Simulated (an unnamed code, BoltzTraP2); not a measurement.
# Carriers in PbS, part 2 of 3

How do electrons and holes move in PbS? Find the band edges, their curvature and the transport coefficients against doping.

unnamed code; DFT LDA, scalar-relativistic, plane waves, PAW.

So far, gap on the ground-state mesh (eV): step 2 (a first look on a coarse mesh) 2.06; step 3 (relaxation) 1.89; step 4 (tighter thresholds) 1.88.

## 5. Bands over the whole zone

Transport needs the bands over the whole zone. They are solved at fixed density on 14×14×4 points, with empty bands.

input.yaml

```yaml
crystal:
  lattice:
    - [2.9140175656, -2.9140157912, 3.6175e-05]
    - [2.9140175656, 2.9140157912, 3.6175e-05]
    - [-2.0496514409, 0.0, 22.2051774255]
  atoms:
    - { symbol: Pb, position: [0.7378294843, 0.7176307183, 0.9366921263] }
    - { symbol: Pb, position: [0.2823692817, 0.2621705157, 0.0633078737] }
    - { symbol: S, position: [0.2405811093, 0.2201798752, 0.9442162218] }
    - { symbol: S, position: [0.7798201248, 0.7594188907, 0.0557837782] }
kpoints:
  mp_grid: { grid: [6, 6, 2] }
  band_path:
    path:
      - [[0.0, 0.0, 0.0], [0.0, 0.0, 0.5], [-0.49607334, 0.49607334, 0.5]]
      - [[-0.50392666, -0.49607334, 0.5], [-0.5, -0.5, 0.5], [0.0, 0.0, 0.0], [-0.5, 0.5, 0.0]]
      - [[-0.5, 0.0, 0.5], [0.0, 0.0, 0.0], [-0.5, 0.0, 0.0]]
    npoints: 8
hamiltonian:
  xc: lda
scf:
  occupations: { method: gaussian, width: 0.01 }
  n_extra_bands: 10
output:
  eigenvalues: true
  boltztrap: { nscf_kmesh: [14, 14, 4] }
checkpoint:
  read: start.run
  write: ck
  compress: false
  write_wavefunctions: false
  write_every: 100000
```

Run with:

```
> dft run input.yaml --threads 2 --pin off --max-ram 5120MiB --backend cpu --events-out ev --progress --plain --runs-dir out
```

Numbers of over 12 decimals in the logs are rounded to 6 here.

The log of the run:

```text
[...]
Crystal: 4 atoms, lattice volume = 377.111 Å³
Basis set: ecut = 420 eV, 7367 PW (Γ)
Bands: 30, of which v1, the nominal top of the filled ones, is band 20 counted from 1 (19 counted from 0)
Symmetry: 2 space group operations
[...]
k-points: 26 of 72 (time reversal used)
[...]
SCF iter   3: F=-24945.379023 eV  HF=-24945.379023 eV  |F-HF|=3.64e-11  |Δ(HF+E_count)|=  5.82e-11  Δρ=1.55e-7  dr2=6.16e-11  ethr=1.00e-12  ⟨swp⟩=1.0  Hψ=1664  notcnv=0
SCF 1 converged in 3 iterations: F = -24945.379023 eV  dr2 = 6.16e-11
[...]
NSCF: frozen V_eff on 59 k-points
[...]
SCF converged after 3 iterations
Free energy (F): -24945.379023 eV
[...]
Internal energy: -24945.379023 eV  (E = F + TS)
E sigma→0 (E₀):  -24945.379023 eV
Fermi energy:    -0.469146 eV
[...]
--- Band table (eV; the first three rows and the last of 26) ---
  k-point 0: bands = [... 16 lower, -4.1055, -2.9407, -2.9407, -1.5844, 0.4692, 2.6971, 3.3360, 3.5285, ... 6 higher]
  k-point 1: bands = [... 16 lower, -4.1055, -2.9407, -2.9407, -1.5844, 0.4692, 2.7087, 3.3360, 3.3391, ... 6 higher]
  k-point 2: bands = [... 16 lower, -3.7422, -2.7536, -2.3921, -1.6835, 0.5931, 2.4392, 2.9634, 3.2039, ... 6 higher]
  k-point 25: bands = [... 16 lower, -4.4707, -4.4707, -2.8921, -2.8921, 2.7916, 2.7916, 3.9118, 3.9118, ... 6 higher]
```

The job ended after 83 s (2 threads of Intel Xeon Platinum 8488C (Sapphire Rapids), shared host; peak memory 1.4 GiB).

The electronic bands at the labelled points (eV, zero at the Fermi level of the run; v1 is the highest filled band, c1 the lowest empty one):

```csv
point,v4,v3,v2,v1,c1,c2,c3,c4
Γ,-3.64,-2.47,-2.47,-1.11,0.94,3.17,3.81,4.00
A,-3.64,-2.47,-2.47,-1.11,0.94,3.18,3.81,3.81
I2,-4.00,-4.00,-2.42,-2.42,3.26,3.26,4.38,4.38
jump to I,-4.00,-4.00,-2.42,-2.42,3.26,3.26,4.38,4.38
M2,-4.00,-4.00,-2.42,-2.42,3.26,3.26,4.38,4.38
Γ,-3.64,-2.47,-2.47,-1.11,0.94,3.17,3.81,4.00
Y,-4.00,-4.00,-2.42,-2.42,3.26,3.26,4.38,4.38
jump to L2,-2.02,-2.02,-1.00,-1.00,1.05,1.05,2.07,2.07
Γ,-3.64,-2.47,-2.47,-1.11,0.94,3.17,3.81,4.00
V2,-2.02,-2.02,-1.00,-1.00,1.05,1.05,2.07,2.07
```

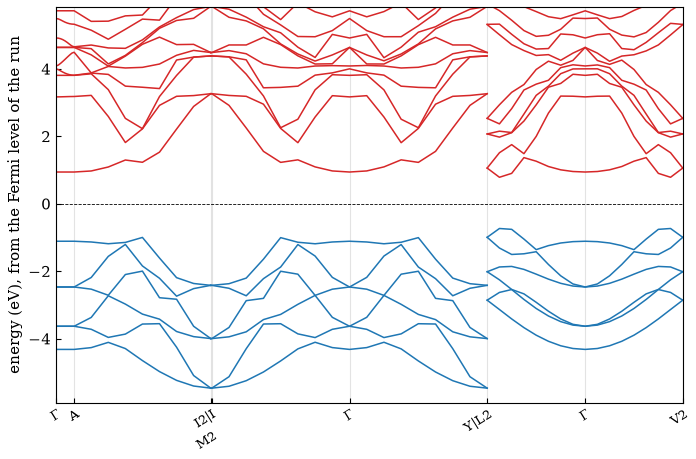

Electronic bands along the path; lines of filled and empty bands in two colours.

On this path the gap is direct, 1.52 eV, with the valence top between L2 and Γ and the conduction bottom between L2 and Γ.

## 6. Search between mesh points

An extremum need not lie on a mesh point. Small steps around each candidate give slope and curvature, and a Newton step moves towards the true extremum.

input.yaml, the sections that differ from step 5:

```yaml
kpoints:
  mp_grid: { grid: [6, 6, 2] }
output:
  eigenvalues: true
  eigenstates:
    kpoints:
      - [0.0, 0.428571429, -0.25]
      - [0.016403912, 0.444975341, -0.261538126]
      - [-0.016403902, 0.444975331, -0.25]
      - [2.04e-07, 0.428571632, -0.125000143]
      - [7.0e-09, 0.451770056, -0.258158687]
      - [0.023198628, 0.428571436, -0.258158687]
      - [0.011599461, 0.44017089, -0.169770441]
      - [0.011599173, 0.440170602, -0.346546934]
      [... 87 more points cut here ...]
# crystal, hamiltonian, scf, checkpoint: as in step 5
```

The log of the run:

```text
[...]
Crystal: 4 atoms, lattice volume = 377.111 Å³
Basis set: ecut = 420 eV, 7367 PW (Γ)
Bands: 30, of which v1, the nominal top of the filled ones, is band 20 counted from 1 (19 counted from 0)
Symmetry: 2 space group operations
[...]
k-points: 26 of 72 (time reversal used)
[...]
SCF iter   3: F=-24945.379023 eV  HF=-24945.379023 eV  |F-HF|=3.64e-11  |Δ(HF+E_count)|=  5.82e-11  Δρ=1.55e-7  dr2=6.16e-11  ethr=1.00e-12  ⟨swp⟩=1.0  Hψ=1664  notcnv=0
SCF 1 converged in 3 iterations: F = -24945.379023 eV  dr2 = 6.16e-11
[...]
SCF converged after 3 iterations
Free energy (F): -24945.379023 eV
[...]
Internal energy: -24945.379023 eV  (E = F + TS)
E sigma→0 (E₀):  -24945.379023 eV
Fermi energy:    -0.469146 eV
[...]
--- Band table (eV; the first three rows and the last of 26) ---
  k-point 0: bands = [... 16 lower, -4.1055, -2.9407, -2.9407, -1.5844, 0.4692, 2.6971, 3.3360, 3.5285, ... 6 higher]
  k-point 1: bands = [... 16 lower, -4.1055, -2.9407, -2.9407, -1.5844, 0.4692, 2.7087, 3.3360, 3.3391, ... 6 higher]
  k-point 2: bands = [... 16 lower, -3.7422, -2.7536, -2.3921, -1.6835, 0.5931, 2.4392, 2.9634, 3.2039, ... 6 higher]
  k-point 25: bands = [... 16 lower, -4.4707, -4.4707, -2.8921, -2.8921, 2.7916, 2.7916, 3.9118, 3.9118, ... 6 higher]
```

The job ended after 38 s (2 threads; peak memory 0.88 GiB; 76 s of CPU time).

## 7. Search between mesh points

input.yaml, the sections that differ from step 6:

```yaml
output:
  eigenvalues: true
  eigenstates:
    kpoints:
      - [-1.57e-07, 0.422954119, -0.248119474]
      - [0.005467813, 0.428422089, -0.251965516]
      - [-0.005468125, 0.428422086, -0.248119474]
      - [-9.0e-08, 0.422954186, -0.206452856]
      - [-1.55e-07, 0.430686995, -0.250839037]
      - [0.007732719, 0.422954121, -0.250839037]
      - [0.00386633, 0.426820606, -0.221376288]
      - [0.003866234, 0.42682051, -0.280301786]
      [... 87 more points cut here ...]
# crystal, kpoints, hamiltonian, scf, checkpoint: as in step 6
```

The log of the run:

```text
[...]
Crystal: 4 atoms, lattice volume = 377.111 Å³
Basis set: ecut = 420 eV, 7367 PW (Γ)
Bands: 30, of which v1, the nominal top of the filled ones, is band 20 counted from 1 (19 counted from 0)
Symmetry: 2 space group operations
[...]
k-points: 26 of 72 (time reversal used)
[...]
--- Band table (eV; the first three rows and the last of 26) ---
  k-point 0: bands = [... 16 lower, -4.1055, -2.9407, -2.9407, -1.5844, 0.4692, 2.6971, 3.3360, 3.5285, ... 6 higher]
  k-point 1: bands = [... 16 lower, -4.1055, -2.9407, -2.9407, -1.5844, 0.4692, 2.7087, 3.3360, 3.3391, ... 6 higher]
  k-point 2: bands = [... 16 lower, -3.7422, -2.7536, -2.3921, -1.6835, 0.5931, 2.4392, 2.9634, 3.2039, ... 6 higher]
  k-point 25: bands = [... 16 lower, -4.4707, -4.4707, -2.8921, -2.8921, 2.7916, 2.7916, 3.9118, 3.9118, ... 6 higher]
[key lines of the parts left out:]
SCF converged after 3 iterations
Free energy (F): -24945.379023 eV
Fermi energy:    -0.469146 eV
```

It took 38 s on 2 threads; peak memory 0.87 GiB; 75 s of CPU time.

## 8. Curvature at the band edges

The curvature is taken from levels at small steps around each extremum, in 13 directions and at two step lengths.

input.yaml, the sections that differ from step 7:

```yaml
output:
  eigenvalues: true
  eigenstates:
    kpoints:
      - [-8.8e-08, 0.422314389, -0.24794403]
      - [0.003710155, 0.426024632, -0.250553728]
      - [-0.003710328, 0.426024629, -0.24794403]
      - [-4.1e-08, 0.422314435, -0.21967152]
      - [-8.6e-08, 0.427561463, -0.249789365]
      - [0.005246986, 0.422314391, -0.249789365]
      - [0.002623483, 0.424937959, -0.229797682]
      - [0.002623417, 0.424937894, -0.269781049]
      [... 257 more points cut here ...]
# crystal, kpoints, hamiltonian, scf, checkpoint: as in step 7
```

The log of the run:

```text
[...]
Crystal: 4 atoms, lattice volume = 377.111 Å³
Basis set: ecut = 420 eV, 7367 PW (Γ)
Bands: 30, of which v1, the nominal top of the filled ones, is band 20 counted from 1 (19 counted from 0)
Symmetry: 2 space group operations
[...]
k-points: 26 of 72 (time reversal used)
[...]
SCF iter   3: F=-24945.379023 eV  HF=-24945.379023 eV  |F-HF|=3.64e-11  |Δ(HF+E_count)|=  5.82e-11  Δρ=1.55e-7  dr2=6.16e-11  ethr=1.00e-12  ⟨swp⟩=1.0  Hψ=1664  notcnv=0
SCF 1 converged in 3 iterations: F = -24945.379023 eV  dr2 = 6.16e-11
[...]
SCF converged after 3 iterations
Free energy (F): -24945.379023 eV
[...]
Internal energy: -24945.379023 eV  (E = F + TS)
E sigma→0 (E₀):  -24945.379023 eV
Fermi energy:    -0.469146 eV
[...]
--- Band table (eV; the first three rows and the last of 26) ---
  k-point 0: bands = [... 16 lower, -4.1055, -2.9407, -2.9407, -1.5844, 0.4692, 2.6971, 3.3360, 3.5285, ... 6 higher]
  k-point 1: bands = [... 16 lower, -4.1055, -2.9407, -2.9407, -1.5844, 0.4692, 2.7087, 3.3360, 3.3391, ... 6 higher]
  k-point 2: bands = [... 16 lower, -3.7422, -2.7536, -2.3921, -1.6835, 0.5931, 2.4392, 2.9634, 3.2039, ... 6 higher]
  k-point 25: bands = [... 16 lower, -4.4707, -4.4707, -2.8921, -2.8921, 2.7916, 2.7916, 3.9118, 3.9118, ... 6 higher]
```

It took 93 s on 2 threads; peak memory 1.6 GiB; 3.1 min of CPU time.

This step gave:

* gap: 1.473 eV
* least direct gap at the extrema: 1.479 eV

Principal masses from central differences at 0.008 and 0.03 1/Å; none where several bands meet, where no mass tensor could be fitted or where the gap at the point is too small for a parabola. Band extrema:

```csv
band,point,k1,k2,k3,valleys in the zone,degeneracy,E - E_VBM (eV),direct gap there (eV),m1 (m_e),m2 (m_e),m3 (m_e),DOS mass of one valley (m_e),conductivity mass (m_e),non-parabolicity (1/eV)
conduction,"(0,0.42,-0.25)",0,0.4223,-0.2479,4,1,1.473,1.479,-,-,-,-,-,-
conduction,"(0,0.42,-0.5)",0,0.4223,-0.4976,4,1,1.473,1.479,-,-,-,-,-,-
conduction,"(0,0.42,0.25)",0,0.4223,0.2525,4,1,1.473,1.479,-,-,-,-,-,-
valence,"(0,0.41,-0.24)",0,0.411,-0.2439,4,1,0,1.48,-,-,-,-,-,-
valence,"(0,0.41,0.26)",0,0.411,0.2563,4,1,0,1.48,-,-,-,-,-,-
```

Cartesian directions of the cell. Directional masses, by row:

```csv
band,point,branch from the edge,offset from the edge (eV),m along 100 (m_e),m along 010 (m_e),m along 001 (m_e),m along 110 (m_e),m along 101 (m_e),m along 011 (m_e),m along 111 (m_e)
conduction,"(0,0.42,-0.25)",1,0,0.142,0.142,-,0.15,0.285,0.285,0.226
conduction,"(0,0.42,-0.5)",1,0,0.142,0.142,-,0.15,0.285,0.285,0.226
conduction,"(0,0.42,0.25)",1,0,0.142,0.142,-,0.15,0.285,0.285,0.225
valence,"(0,0.41,-0.24)",1,0,0.147,0.147,-,0.186,0.294,0.294,0.279
valence,"(0,0.41,0.26)",1,0,0.147,0.147,-,0.186,0.294,0.294,0.279
```

The refined gap is 1.473 eV, 404 meV under the value on the ground-state mesh, which misses an extremum. Spin–orbit coupling is left out, and with these heavy atoms it can move the edges and change the masses.

[end of part 2 of 3]

[Launcher and loader lines and one remark on files are left out of these logs.]

[Logs are printed without paths, hosts, clocks, repeated set-up lines and the standing remarks that a program may print on its own settings, such as how far it seeks lower states.]

[Hosts, paths, dates, database ids (printed as entryN), source tags and the programs' standing remarks are cut or masked in the printed files.]
